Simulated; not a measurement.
# RbBr: energies, forces and stress near the listed structure

Aim: see how energy, forces, stress and gap of RbBr answer to moves of single atoms, further strains and shifts, distortions that keep the symmetry. Nothing is relaxed unless a step says so.

Method: DFT PBE, scalar-relativistic, plane waves, PAW.

## Step 1: The structure to begin with

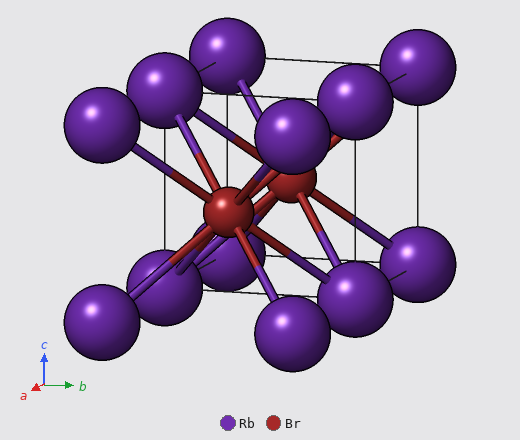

Start, viewed slightly off an axis; rubidium purple, bromine red. 2×1×1 cells are drawn. Atoms on the faces are drawn again on the opposite ones.

Coordinates:

```cif
data_structure
_symmetry_space_group_name_H-M 'P 1'
_symmetry_Int_Tables_number 1
_cell_length_a 4.1261
_cell_length_b 4.1261
_cell_length_c 4.1261
_cell_angle_alpha 90.000
_cell_angle_beta 90.000
_cell_angle_gamma 90.000
_cell_volume 70.24
loop_
_atom_site_label
_atom_site_type_symbol
_atom_site_fract_x
_atom_site_fract_y
_atom_site_fract_z
_atom_site_occupancy
Rb1 Rb 0.00000 0.00000 0.00000 1
Br1 Br 0.50000 0.50000 0.50000 1
```

The structure comes from the Materials Project (structure only).

## Step 2: A distortion that keeps the symmetry

What differs from the listed cell: strain xx, yy, zz, yz, xz, xy = -3.1, -3.1, -3.1, +0.0, +0.0, +0.0 %.

The input, input.yaml:

```yaml
crystal:
  lattice:
    - [3.9988290761, 0.0, 0.0]
    - [0.0, 3.9988290761, 0.0]
    - [0.0, 0.0, 3.9988290761]
  atoms:
    - { symbol: Rb, position: [0.0, 0.0, 0.0] }
    - { symbol: Br, position: [0.5, 0.5, 0.5] }
basis:
  ecutwfc: 420
kpoints:
  mp_grid: { grid: [6, 6, 6] }
hamiltonian:
  xc: pbe
scf:
  occupations: { method: gaussian, width: 0.02 }
output:
  forces: true
  stress: true
  eigenvalues: true
  write_density: true
  write_potential: true
  elf: true
  volumetric_format: npy
```

Command:

```console
$ dft run input.yaml --threads 1 --pin off --max-ram 1331MiB --backend cpu --events-out ev --progress --plain --runs-dir out
```

The log of the run, shortened:

```text
Warning: RAYON_NUM_THREADS=1 ignored (pool sized by the plan → 1); use --threads N
[...]
Pseudopotentials: kind: paw
Pseudopotential: Rb, paw, valence charge 9, recommended cutoff 420 eV (normal), Rb.paw
Pseudopotential: Br, paw, valence charge 7, recommended cutoff 420 eV (normal), Br.paw
Functional definition: PBE
[...]
Crystal: 2 atoms, lattice volume = 63.944 Å³
Basis set: ecut = 420 eV, 1237 PW (Γ), exchange–correlation on 54×54×54 points (8 copies of the dense FFT grid, shifted against one another)
Bands: 12, of which v1, the nominal top of the filled ones, is band 8 counted from 1 (7 counted from 0)
Symmetry: 48 space group operations
Space group: Pm-3m (ITA 221), of the structure as read, at distance tolerance 4.0e-5 Å
k-points: 20 of 216
[...]
SCF iter   1: F=—  HF=-6053.882163 eV  |F-HF|=—  |Δ(HF+E_count)|=         —  Δρ=4.10e-4  dr2=1.35e-4  ethr=1.77e-3  ⟨swp⟩=8.7  Hψ=1734  notcnv=0
[...]
SCF iter   6: F=-6053.882581 eV  HF=-6053.882581 eV  |F-HF|=1.82e-12  |Δ(HF+E_count)|=   1.81e-9  Δρ=7.20e-8  dr2=2.65e-12  ethr=3.24e-12  ⟨swp⟩=6.0  Hψ=1381  notcnv=0
[...]
SCF converged after 6 iterations
Free energy (F): -6053.882581 eV
[...]
E sigma→0 (E₀):  -6053.882581 eV
Fermi energy:    5.773543 eV
[...]
--- Forces (eV/Å), atoms counted from 1 ---
  atom   1  Rb    -0.00000000     0.00000000     0.00000000
  atom   2  Br     0.00000000    -0.00000000     0.00000000
[...]
--- Stress (GPa, compression-positive) ---
        2.882633       0.000000       0.000000
        0.000000       2.882633       0.000000
        0.000000       0.000000       2.882633
  P = ⅓ Tr σ = 2.8826 GPa (28.826 kbar)
--- Band table (eV; the first three rows and the last of 20) ---
  k-point 0: bands = ["-21.4258", "-9.2280", "-5.3882", "-5.3882", "-5.3882", "3.4049", "3.4049", "3.4049", "7.9897", "9.0144", "9.0144", "13.7420"]
[...]
```

It took 2.9 s on 1 thread of an x86-64 CPU, shared host; peak memory 0.32 GiB.

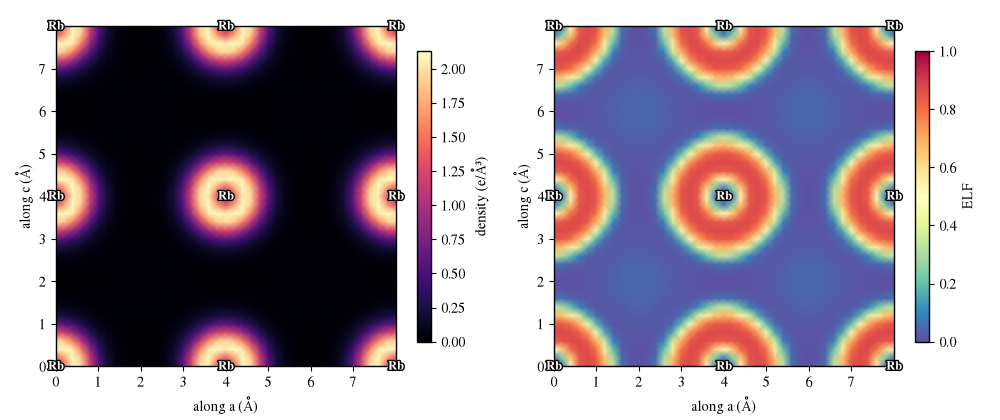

Density (left) and ELF (right) in a lattice plane of the grid's cell (edges 4.00 and 4.00 Å, at 0.000 of the third edge), which holds Rb. Only atoms in the plane are labelled. Both are smooth fields of the valence electrons: close to the nuclei they are not physical.

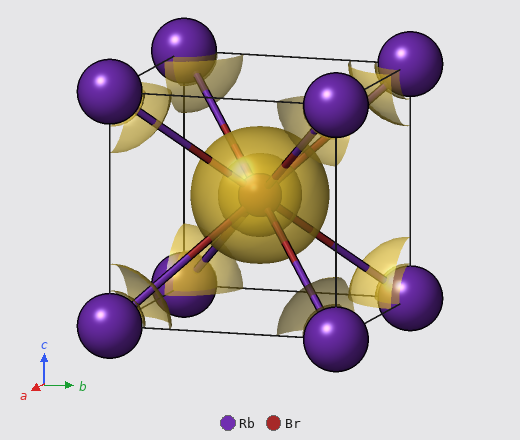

Surface of ELF = 0.82, drawn in one cell.

Outside the cores ELF peaks at 0.88 in the shell around Br, 0.9 Å from Br.

## Step 3: Variant: mp_grid.shift [0.5, 0.5, 0.5], lower_state_search off, accuracy high

The input, input.yaml:

```yaml
crystal:
  lattice:
    - [3.9988290761, 0.0, 0.0]
    - [0.0, 3.9988290761, 0.0]
    - [0.0, 0.0, 3.9988290761]
  atoms:
    - { symbol: Rb, position: [0.0, 0.0, 0.0] }
    - { symbol: Br, position: [0.5, 0.5, 0.5] }
basis:
  ecutwfc: 420
kpoints:
  mp_grid: { grid: [6, 6, 6], shift: [0.5, 0.5, 0.5] }
hamiltonian:
  xc: pbe
scf:
  occupations: { method: gaussian, width: 0.02 }
  lower_state_search: "off"
output:
  forces: true
  eigenvalues: true
  stress: true
accuracy: high
```

Command:

```console
$ dft run input.yaml --threads 1 --pin off --max-ram 1331MiB --backend cpu --events-out ev --progress --plain --runs-dir out
```

The log of the run:

```text
Warning: RAYON_NUM_THREADS=1 ignored (pool sized by the plan → 1); use --threads N
Engine: dft, x86_64-unknown-linux-gnu
[... 4 set-up lines as earlier in the session ...]
  parameter kappa = 0.804
  parameter beta = 0.06672455060314922
  exchange = pbe_x(kappa = kappa, mu = beta*pi^2/3)
  correlation = pbe_c(beta = beta)
Crystal: 2 atoms, lattice volume = 63.944 Å³
Basis set: ecut = 420 eV, 1237 PW (Γ), exchange–correlation on 64×64×64 points (8 copies of the dense FFT grid, shifted against one another)
Bands: 12, of which v1, the nominal top of the filled ones, is band 8 counted from 1 (7 counted from 0)
[... 2 set-up lines as earlier in the session ...]
k-points: 10 of 216
Non-local potential: Rb, projectors of the file, l = 0: 3, l = 1: 2, l = 2: 2
Non-local potential: Br, projectors of the file, l = 0: 2, l = 1: 2, l = 2: 2
PAW form: soft (Blöchl's): semilocal exchange-correlation on the pseudo side does not see the compensation charge
PAW one-centre angular grid: Rb, 110 points (default); XC on 64 Gauss nodes
PAW one-centre angular grid: Br, 110 points (default); XC on 64 Gauss nodes
Initial density: superposition of atomic densities (neutral atoms: chi_scale 0, normalization atom), corrected by the library's trained network
Initial wavefunctions: pseudopotential atomic-orbital guess
Functional: x = pbe(κ = 0.804, μ = 0.2195149727645171), c = pbe(β = 0.06672455060314922)
SCF iter   1: F=—  HF=-6053.882481 eV  |F-HF|=—  |Δ(HF+E_count)|=         —  Δρ=4.05e-4  dr2=1.31e-4  ethr=1.77e-3  ⟨swp⟩=8.5  Hψ=881  notcnv=0
preconditioner: auto → none  [insulator: Δε(μ)=5.162 eV  Ē_g=13.628 eV  σ=0.020 eV  W_gap=1.00  n_scr=6 (ndim 8)  ℏωp=17.4 eV  f_vac=0.000  D(μ)=0.00/eV (n_scr^D=0)  ε∞_Penn≈2.6]
SCF iter   2: F=—  HF=-6053.882709 eV  |F-HF|=—  |Δ(HF+E_count)|=   2.28e-4  Δρ=1.57e-4  dr2=1.16e-5  ethr=8.22e-7  ⟨swp⟩=3.3  Hψ=377  notcnv=0
SCF iter   3: F=—  HF=-6053.882769 eV  |F-HF|=—  |Δ(HF+E_count)|=   5.95e-5  Δρ=6.06e-5  dr2=1.66e-6  ethr=7.27e-8  ⟨swp⟩=2.0  Hψ=189  notcnv=0
iter 4 did not close the SCF: its close was put off for the readings that it lacked (scf_convergence_deferred on its scf_iter line)
SCF iter   4: F=-6053.882777 eV  HF=-6053.882777 eV  |F-HF|=1.52e-7  |Δ(HF+E_count)|=   8.35e-6  Δρ=8.34e-6  dr2=2.99e-8  ethr=1.04e-8  ⟨swp⟩=2.0  Hψ=190  notcnv=0
iter 5 did not close the SCF: its close was put off for the readings that it lacked (scf_convergence_deferred on its scf_iter line)
SCF iter   5: F=-6053.882777 eV  HF=-6053.882777 eV  |F-HF|=1.30e-9  |Δ(HF+E_count)|=   1.71e-7  Δρ=1.18e-6  dr2=4.20e-10  ethr=1.87e-10  ⟨swp⟩=2.0  Hψ=191  notcnv=0
SCF iter   6: F=-6053.882777 eV  HF=-6053.882777 eV  |F-HF|=3.64e-12  |Δ(HF+E_count)|=   1.45e-9  Δρ=1.49e-7  dr2=1.01e-11  ethr=2.63e-12  ⟨swp⟩=1.5  Hψ=382  notcnv=0
SCF 1 converged in 6 iterations: F = -6053.882777 eV  dr2 = 1.01e-11
  Residual-converged pass: ⟨swp⟩=5.6  Hψ=476  notcnv=0  max |occ|·‖R‖ = 6.5e-9 eV (tolerance 1.0e-8 eV)  dr2=9.94e-12  dr2_onsite=1.87e-12  max |Δocc| = 0.0e0
SCF converged after 6 iterations
Free energy (F): -6053.882777 eV
Harris-Foulkes:  -6053.882777 eV  (|F-HF|=3.64e-12)
Internal energy: -6053.882777 eV  (E = F + TS)
E sigma→0 (E₀):  -6053.882777 eV
Fermi energy:    5.973270 eV
--- Per-component energies (eV) ---
  E_band       = -77.897502
  E_kinetic    = 328.447604
  E_local      = -678.231611  (includes V_loc(G=0)·N_el)
  E_nonlocal   = 243.582938
  E_hartree    = 159.834097
  E_xc         = -396.889027
  E_vxc        = -242.844120  (∫ρ·V_xc dr)
  E_paw        = -4864.593252  (= ΣΔE_a)
  E_vpaw       = -48.520455  (= ΣTr[D̂ρ^β])
  E_aug_tail   = -0.000001  (compensation charges beyond the density's cutoff)
  E_ewald      = -846.033525
  E_smearing   = -0.000000  (= −TS)
  E_closure    = 0.000000  (closes the sum)
  Σ components = -6053.882777   (vs F -6053.882777, Δ=0.00e0)
--- Forces (eV/Å), atoms counted from 1 ---
  atom   1  Rb    -0.00000000     0.00000000    -0.00000000
  atom   2  Br     0.00000000     0.00000000    -0.00000000
  max |Σ_I F_I| component: 1.12e-30 eV/Å
--- Stress (GPa, compression-positive) ---
        2.880338       0.000000       0.000000
        0.000000       2.880338       0.000000
        0.000000       0.000000       2.880338
  P = ⅓ Tr σ = 2.8803 GPa (28.803 kbar)
--- Band table (eV; the first three rows and the last of 10) ---
  k-point 0: bands = ["-21.4195", "-9.2269", "-5.4122", "-5.4122", "-5.3560", "3.1091", "3.2964", "3.2964", "8.5551", "9.3662", "9.3662", "13.4490"]
  k-point 1: bands = ["-21.4062", "-9.2190", "-5.4996", "-5.3812", "-5.3439", "2.3845", "3.2399", "3.2530", "9.5655", "9.7591", "10.5624", "13.0848"]
  k-point 2: bands = ["-21.3928", "-9.2147", "-5.5508", "-5.3548", "-5.3497", "1.7696", "3.1804", "3.2678", "10.3791", "10.7545", "11.5248", "12.4989"]
  k-point 9: bands = ["-21.3454", "-8.8775", "-5.6740", "-5.6632", "-5.6632", "2.0743", "2.0743", "2.1742", "11.3624", "11.8989", "11.8989", "13.2036"]
```

Wall time 1.9 s (1 thread of an x86-64 CPU, shared host); peak memory 0.31 GiB.

| run | ending | energy change | pressure (GPa) | gap (eV) | force (eV/Å) | cycles | time |
| --- | --- | --- | --- | --- | --- | --- | --- |
| step 2 | converged | 0 | 2.9 | 4.43 | 0.00 | 6 | 2.9 s |
| variant | converged | -0.1 meV/atom | 2.9 | 5.16 | 0.00 | 6 | 1.9 s |

Changing the k-point mesh, search for lower states and accuracy level moves the energy by -0.1 meV/atom, and the gap on the mesh goes from 4.43 to 5.16 eV. A gap read on a mesh depends on which points the mesh holds, and a coarse mesh shifts the density too.

## Step 4: A distortion of lower symmetry

What differs from the listed cell: strain xx, yy, zz, yz, xz, xy = -4.9, +1.1, +1.1, +2.2, -1.7, -1.7 %; atoms moved by 0.03 Å root mean square, at most 0.03 Å.

The input, input.yaml:

```yaml
crystal:
  lattice:
    - [3.9251785963, -0.0696069241, -0.0696069241]
    - [-0.0696069241, 4.1727432343, 0.0891645305]
    - [-0.0696069241, 0.0891645305, 4.1727432343]
  atoms:
    - { symbol: Rb, position: [0.0, -0.0051412521, 0.0051412521] }
    - { symbol: Br, position: [0.5, 0.5051412521, 0.4948587479] }
basis:
  ecutwfc: 420
kpoints:
  mp_grid: { grid: [6, 6, 6] }
hamiltonian:
  xc: pbe
scf:
  occupations: { method: gaussian, width: 0.02 }
output:
  forces: true
  stress: true
  eigenvalues: true
```

Command:

```console
$ dft run input.yaml --threads 1 --pin off --max-ram 1331MiB --backend cpu --events-out ev --progress --plain --runs-dir out
```

The log of the run, shortened:

```text
Warning: RAYON_NUM_THREADS=1 ignored (pool sized by the plan → 1); use --threads N
[...]
[... 4 set-up lines as earlier in the session ...]
[...]
Crystal: 2 atoms, lattice volume = 68.274 Å³
Basis set: ecut = 420 eV, 1333 PW (Γ), exchange–correlation on 54×60×60 points (8 copies of the dense FFT grid, shifted against one another)
Bands: 12, of which v1, the nominal top of the filled ones, is band 8 counted from 1 (7 counted from 0)
Symmetry: 2 space group operations
Space group: C2 (ITA 5), of the structure as read, at distance tolerance 4.1e-5 Å
k-points: 68 of 216 (time reversal used)
[...]
SCF iter   1: F=—  HF=-6053.913516 eV  |F-HF|=—  |Δ(HF+E_count)|=         —  Δρ=3.60e-4  dr2=1.01e-4  ethr=1.77e-3  ⟨swp⟩=8.5  Hψ=5984  notcnv=0
[...]
SCF iter   6: F=-6053.913940 eV  HF=-6053.913940 eV  |F-HF|=9.80e-9  |Δ(HF+E_count)|=   1.18e-7  Δρ=2.52e-6  dr2=2.67e-9  ethr=3.26e-10  ⟨swp⟩=3.0  Hψ=3099  notcnv=0
[...]
SCF converged after 6 iterations
Free energy (F): -6053.913940 eV
[...]
E sigma→0 (E₀):  -6053.913940 eV
Fermi energy:    5.156997 eV
[...]
--- Forces (eV/Å), atoms counted from 1 ---
  atom   1  Rb     0.00000000     0.05192948    -0.05192948
  atom   2  Br    -0.00000000    -0.05192879     0.05192879
[...]
--- Stress (GPa, compression-positive) ---
        2.737295       0.169489       0.169489
        0.169489       0.824834      -0.335723
        0.169489      -0.335723       0.824834
  P = ⅓ Tr σ = 1.4623 GPa (14.623 kbar)
--- Band table (eV; the first three rows and the last of 68) ---
  k-point 0: bands = ["-22.0958", "-9.6823", "-6.0957", "-6.0850", "-6.0243", "2.7208", "2.7345", "3.0600", "7.1312", "8.4245", "8.6875", "12.5457"]
[...]
```

Run time: 8.5 s. Hardware: 1 thread of an x86-64 CPU, shared host; peak memory 0.38 GiB.

## Step 5: Variant: starting moments, spin_polarized true

The input, input.yaml:

```yaml
crystal:
  lattice:
    - [3.9251785963, -0.0696069241, -0.0696069241]
    - [-0.0696069241, 4.1727432343, 0.0891645305]
    - [-0.0696069241, 0.0891645305, 4.1727432343]
  atoms:
    - { symbol: Rb, position: [0.0, -0.0051412521, 0.0051412521], spin: 0.2 }
    - { symbol: Br, position: [0.5, 0.5051412521, 0.4948587479], spin: 0.2 }
basis:
  ecutwfc: 420
kpoints:
  mp_grid: { grid: [6, 6, 6] }
hamiltonian:
  xc: pbe
scf:
  occupations: { method: gaussian, width: 0.02 }
output:
  forces: true
  eigenvalues: true
  stress: true
magnetization:
  spin_polarized: true
```

Command:

```console
$ dft run input.yaml --threads 1 --pin off --max-ram 1331MiB --backend cpu --events-out ev --progress --plain --runs-dir out
```

The log of the run, shortened:

```text
Warning: RAYON_NUM_THREADS=1 ignored (pool sized by the plan → 1); use --threads N
[...]
[... 4 set-up lines as earlier in the session ...]
[...]
Crystal: 2 atoms, lattice volume = 68.274 Å³
Basis set: ecut = 420 eV, 1333 PW (Γ), exchange–correlation on 54×60×60 points (8 copies of the dense FFT grid, shifted against one another)
Bands: 13, of which v1, the nominal top of the filled ones, is band 8 counted from 1 (7 counted from 0)
[... 2 set-up lines as earlier in the session ...]
Magnetic group: BNS 5.13 (UNI 20), of the structure as read, at distance tolerance 4.1e-5 Å
k-points: 68 of 216 (time reversal used)
[...]
Starting moments: Σ|m| = 0.4 μB on 2 of 2 sites
[...]
WARN: the starting moments were not kept: the SCF closed with an absolute magnetisation of 2.0e-6 μB, where they sum to 0.4 μB in size (2 sites). That is at most 0.1 of that sum. Measured as dr2_m measures the in/out step, that magnetisation stands 5.4e-13 eV from none, at or under the [...]
SCF converged after 12 iterations
Magnetization: 0.0000 μB (8.0000 up, 8.0000 down)
Absolute magnetization: 0.0000 μB (∫|ρ↑−ρ↓|, with the PAW one-centre terms)
Spin contamination: 0.0000 ħ² per cell (⟨S²⟩ above its minimum at these occupations)
Per-site moments (μB) at R_I (Å): [(-8.898614535983926e-8, 1.4201374498917896), (7.647780157669637e-7, 1.4201374498917896)]
Free energy (F): -6053.913940 eV
[...]
E sigma→0 (E₀):  -6053.913940 eV
Fermi energy:    5.156962 eV
[...]
--- Forces (eV/Å), atoms counted from 1 ---
  atom   1  Rb     0.00000000     0.05192909    -0.05192909
  atom   2  Br    -0.00000000    -0.05192822     0.05192822
[...]
--- Stress (GPa, compression-positive) ---
        2.737267       0.169495       0.169495
        0.169495       0.824834      -0.335727
        0.169495      -0.335727       0.824834
  P = ⅓ Tr σ = 1.4623 GPa (14.623 kbar)
--- Band table (eV; the first three rows and the last of 136) ---
  k-point 0 ↑: bands = ["-22.0959", "-9.6823", "-6.0957", "-6.0851", "-6.0243", "2.7208", "2.7344", "3.0600", "7.1311", "8.4245", "8.6874", "12.5457", "13.0078"]
[...]
```

Run time: 28 s. Hardware: 1 thread of an x86-64 CPU, shared host; peak memory 0.44 GiB.

| run | ending | energy change | pressure (GPa) | gap (eV) | force (eV/Å) | cycles | time |
| --- | --- | --- | --- | --- | --- | --- | --- |
| step 4 | converged | 0 | 1.5 | 3.95 | 0.07 | 6 | 8.5 s |
| variant | converged | 0.0 meV/atom | 1.5 | 3.95 | 0.07 | 12 | 28 s |

With the changed spin polarisation the energy stays within 0.5 meV/atom: no moment survives, so both runs end on the same non-magnetic state.

## Step 6: Forces of step 4

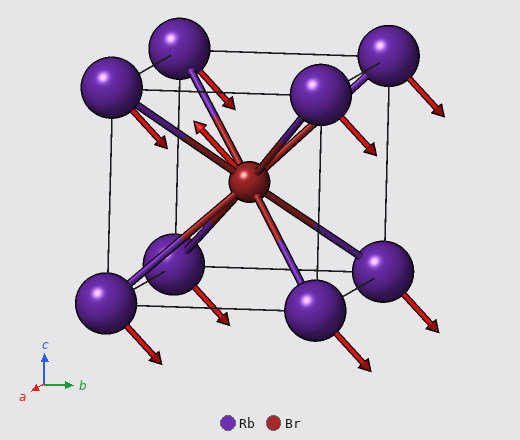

The distorted cell with the forces as red arrows; the longest stands for 0.07 eV/Å.

## Step 7: A distortion that keeps the symmetry

Against the listed cell: strain xx, yy, zz, yz, xz, xy = +3.3, +3.3, +3.3, +0.0, +0.0, +0.0 %.

The input, input.yaml:

```yaml
crystal:
  lattice:
    - [4.2607112023, 0.0, 0.0]
    - [0.0, 4.2607112023, 0.0]
    - [0.0, 0.0, 4.2607112023]
  atoms:
    - { symbol: Rb, position: [0.0, 0.0, 0.0] }
    - { symbol: Br, position: [0.5, 0.5, 0.5] }
basis:
  ecutwfc: 420
kpoints:
  mp_grid: { grid: [6, 6, 6] }
hamiltonian:
  xc: pbe
scf:
  occupations: { method: gaussian, width: 0.02 }
output:
  forces: true
  stress: true
  eigenvalues: true
  write_density: true
  write_potential: true
  elf: true
  volumetric_format: npy
```

Command:

```console
$ dft run input.yaml --threads 1 --pin off --max-ram 1331MiB --backend cpu --events-out ev --progress --plain --runs-dir out
```

The log of the run, shortened:

```text
Warning: RAYON_NUM_THREADS=1 ignored (pool sized by the plan → 1); use --threads N
[...]
[... 4 set-up lines as earlier in the session ...]
[...]
Crystal: 2 atoms, lattice volume = 77.348 Å³
Basis set: ecut = 420 eV, 1503 PW (Γ), exchange–correlation on 60×60×60 points (8 copies of the dense FFT grid, shifted against one another)
Bands: 12, of which v1, the nominal top of the filled ones, is band 8 counted from 1 (7 counted from 0)
[... 1 set-up line as earlier in the session ...]
Space group: Pm-3m (ITA 221), of the structure as read, at distance tolerance 4.3e-5 Å
k-points: 20 of 216
[...]
SCF iter   1: F=—  HF=-6053.953322 eV  |F-HF|=—  |Δ(HF+E_count)|=         —  Δρ=2.93e-4  dr2=5.03e-5  ethr=1.77e-3  ⟨swp⟩=8.6  Hψ=1729  notcnv=0
[...]
SCF iter   8: F=-6053.953984 eV  HF=-6053.953984 eV  |F-HF|=2.87e-9  |Δ(HF+E_count)|=   3.34e-8  Δρ=1.52e-6  dr2=3.84e-9  ethr=6.25e-10  ⟨swp⟩=8.9  Hψ=1456  notcnv=0
[...]
SCF converged after 8 iterations
Free energy (F): -6053.953984 eV
[...]
E sigma→0 (E₀):  -6053.953984 eV
Fermi energy:    3.888849 eV
[...]
--- Forces (eV/Å), atoms counted from 1 ---
  atom   1  Rb    -0.00000000     0.00000000    -0.00000000
  atom   2  Br     0.00000000    -0.00000000     0.00000000
[...]
--- Stress (GPa, compression-positive) ---
       -0.565267      -0.000000       0.000000
       -0.000000      -0.565267      -0.000000
        0.000000      -0.000000      -0.565267
  P = ⅓ Tr σ = -0.5653 GPa (-5.653 kbar)
--- Band table (eV; the first three rows and the last of 20) ---
  k-point 0: bands = ["-23.2655", "-10.4711", "-7.2592", "-7.2592", "-7.2592", "1.8520", "1.8520", "1.8520", "5.7793", "7.6665", "7.6665", "11.6542"]
[...]
```

Wall time 3.6 s (1 thread of an x86-64 CPU, shared host); peak memory 0.33 GiB.

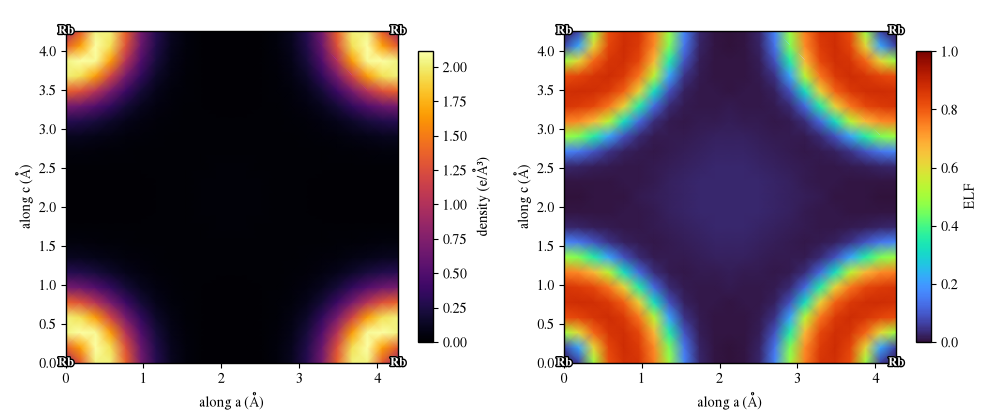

Density (left) and ELF (right) in a lattice plane of the grid's cell (edges 4.26 and 4.26 Å, at 0.000 of the third edge), which holds Rb. Only atoms in the plane are labelled. Both are smooth fields of the valence electrons: close to the nuclei they are not physical.

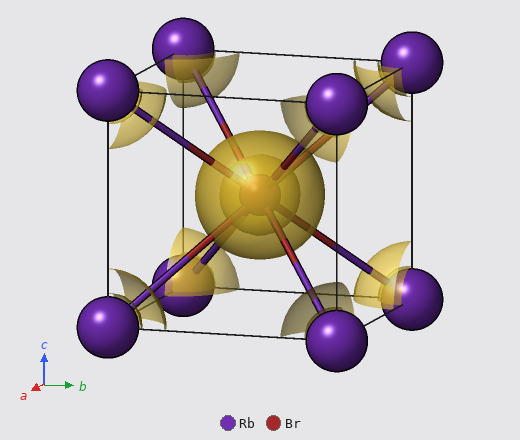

Surface of ELF = 0.83, drawn in one cell.

Outside the cores ELF peaks at 0.89 in the shell around Br, 0.9 Å from Br.

(Part 1 of 2 ends here.)
